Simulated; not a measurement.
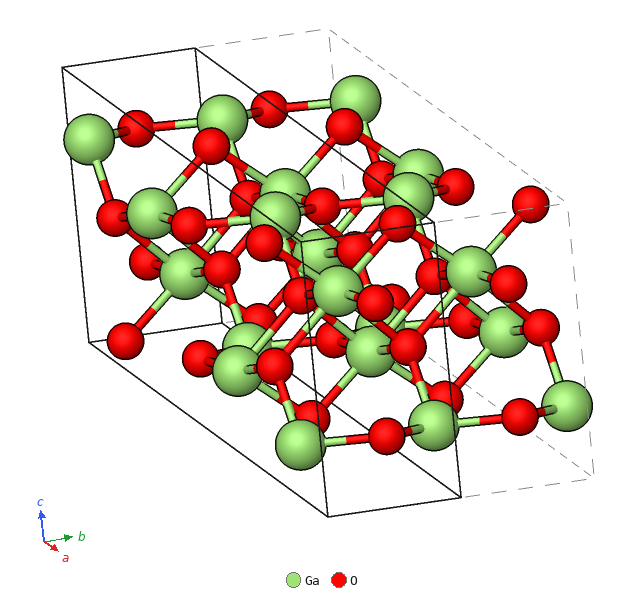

The image is a ball-and-stick drawing of a crystal, viewed slightly off an axis. One conventional unit cell is drawn solid; the view covers 1×2×1 cells. Cell: a = 12.135 Å, b = 3.016 Å, c = 5.751 Å, α = 90.00°, β = 103.74°, γ = 90.00°.

- It has the composition Ga₂O₃.
- The atoms follow space group C2/m (No. 12); the Bravais lattice is base-centred monoclinic.
- Atoms per cell: 20 (8 Ga, 12 O).
- Ga takes two kinds of site: 4i with six O in a distorted octahedral arrangement at about 1.9 to 2.1 Å; 4i with four O in a distorted tetrahedral arrangement at about 1.8 Å. O takes three kinds of site: 4i with three Ga in a distorted trigonal planar arrangement at about 1.8 to 1.9 Å; 4i with four Ga in a distorted tetrahedral arrangement at about 1.9 to 2.1 Å; 4i with three Ga at about 1.8 to 1.9 Å.
- The bonds build a three-dimensional framework.

The cell started as a structure listed in the Materials Project. Earlier steps of the study may have refined or changed the cell and positions. A calculation with the program used it as input.

Cost: the run behind this (10 atoms in its input) needed 82 s on 4 threads of AMD EPYC (Zen 3), with a peak memory of 0.91 GiB. Command: `dft run input.yaml --threads 4 --pin off --max-ram 8192MiB --backend cpu --events-out ev --progress --plain --runs-dir out`. The host was shared, and the program was a development build.
